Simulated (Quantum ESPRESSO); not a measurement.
# Infrared lines of GaP

GaP (space group P6₃mc, No. 186), with a = 3.798 Å and c = 6.257 Å. Zone-centre modes computed with LDA in Quantum ESPRESSO (a plane-wave cutoff of 1088 eV and 6 × 6 × 4 k-points). Each line is drawn with a width of 12 cm⁻¹, chosen for the plot; the lines are those of transverse modes, and the longitudinal ones of polar modes lie higher.

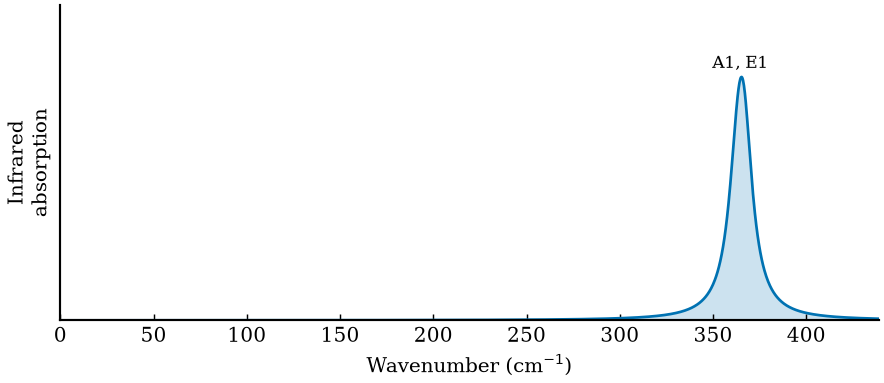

## Read from the plot

1. At which wavenumber is the strongest infrared line?
2. How many lines does the infrared spectrum show, counting those above 3 % of the strongest?

## Answers

1. 366.2 cm⁻¹.
2. Two, although there are 9 optical modes at the zone centre.

| frequency (cm⁻¹) | modes | infrared (strongest = 100) |
| --- | --- | --- |
| 75.0 | 2 | 0 |
| 232.5 | 1 | 0 |
| 356.7 | 2 | 0 |
| 363.0 | 1 | 52 |
| 366.2 | 2 | 100 |
| 373.9 | 1 | 0 |

Measured cost of this study's runs, whether or not they are used above (LDA, GaP, 4 atoms, k-mesh 6×6×4, cutoff 80 Ry), on shared hosts:

| program | run | hardware | wall time |
| --- | --- | --- | --- |
| Quantum ESPRESSO's pw.x | SCF | 8 MPI ranks of Arm Neoverse V2 | 10 s |
| Quantum ESPRESSO's ph.x | phonons by linear response | 8 MPI ranks of Arm Neoverse V2 | 6.4 min |
| Quantum ESPRESSO's dynmat.x | zone-centre modes, IR and Raman | 1 thread of Arm Neoverse V2 | 0.47 s |

Each time is that of one step. Some steps read the files of earlier runs, which need not all be listed here.

[This study's Quantum ESPRESSO runs used version 7.5.]
